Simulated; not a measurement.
# NiO₂: what the fields show

```cif
data_structure
_symmetry_space_group_name_H-M 'P 1'
_symmetry_Int_Tables_number 1
_cell_length_a 2.7988
_cell_length_b 2.7988
_cell_length_c 4.6183
_cell_angle_alpha 90.000
_cell_angle_beta 90.000
_cell_angle_gamma 120.000
_cell_volume 31.33
loop_
_atom_site_label
_atom_site_type_symbol
_atom_site_fract_x
_atom_site_fract_y
_atom_site_fract_z
_atom_site_occupancy
Ni1 Ni 0.00000 0.00000 0.50000 1
O1 O 0.33333 0.66667 0.29396 1
O2 O 0.66667 0.33333 0.70604 1
```

Space group P-3m1; a structure from a database of computed crystals, not necessarily the ambient phase; not relaxed (largest force 0.5 eV/Å); computed pressure about −5 GPa in this cell; the program warned that a starting moment wasn't kept; spin-polarised, but the moments vanished.

These are results of Kohn-Sham DFT of a periodic cell, PBEsol, built-in PAW, not measurements.

In a PAW calculation such maps are meaningful between the atoms, not at the nuclei.

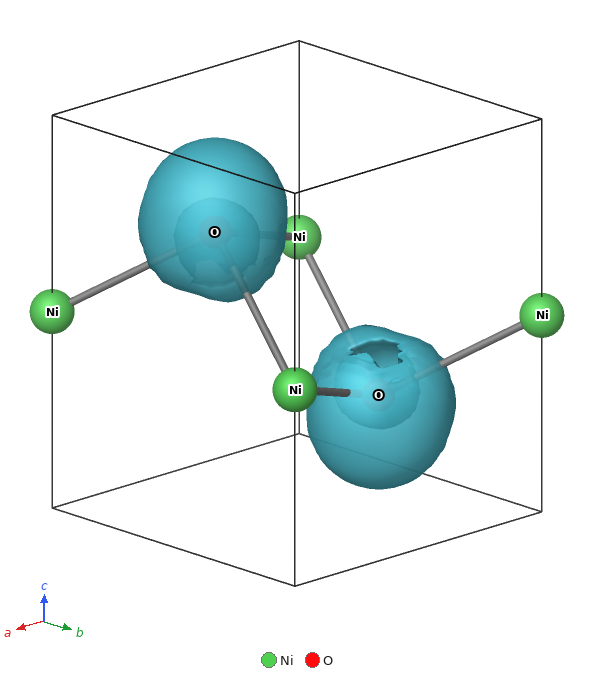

Figure 1. Isosurface of the ELF at 0.75 (cyan), seen at an oblique angle. Core shells and regions of very low density are left out. Sticks mark near contacts.

Where are the electrons localised?

At this value the surface marks out two regions wrapped around O (the valence shell of each), counted in one cell of 3 atoms. Any copies at cell faces, edges or corners count once. Along the contacts the grid gives the following. Ni–O (1.88 Å): the ELF peaks at about 0.85 in the valence shell of O, 0.6 Å from its nucleus, and is about 0.30 at the midpoint: no localised pair shows between them.

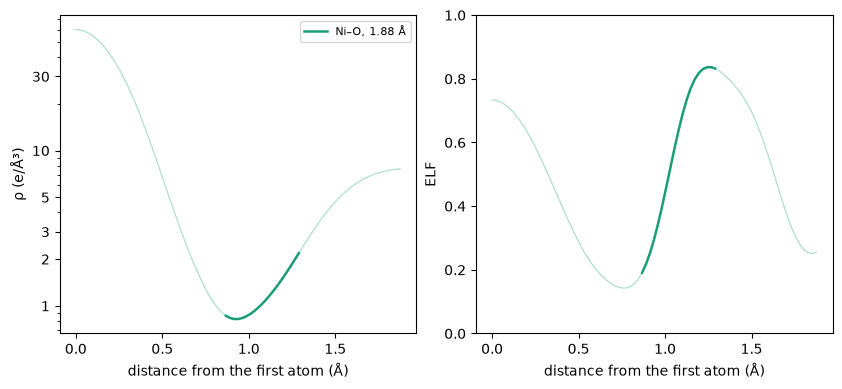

Figure 2. Valence electron density and electron localisation function along straight lines between neighbouring atoms. Thin, pale parts lie inside the atomic spheres.

What can be read from the curves?

Ni–O (1.88 Å): ρ is about 0.82 e/Å³ halfway; the ELF peaks at about 0.85 in the valence shell of O, 0.6 Å from its nucleus, and is about 0.30 at the midpoint (no shared electron pair shows on this line).

Does the calculation give a band gap?

It is gapped, with a Kohn–Sham gap of 0.89 eV on the k-point mesh (the band edges may lie off the mesh, which would make the gap smaller).

The PBEsol single point behind this (3 atoms in its input) needed 10 s (wall time) on 2 threads of Intel Xeon at 2.5 GHz (Skylake/Cascade Lake), with a peak memory of 0.41 GiB. Launch command: `dft run input.yaml --threads 2 --pin off --max-ram 5632MiB --backend cpu --events-out ev --progress --plain --runs-dir out`. The host was shared, and the program was a development build.
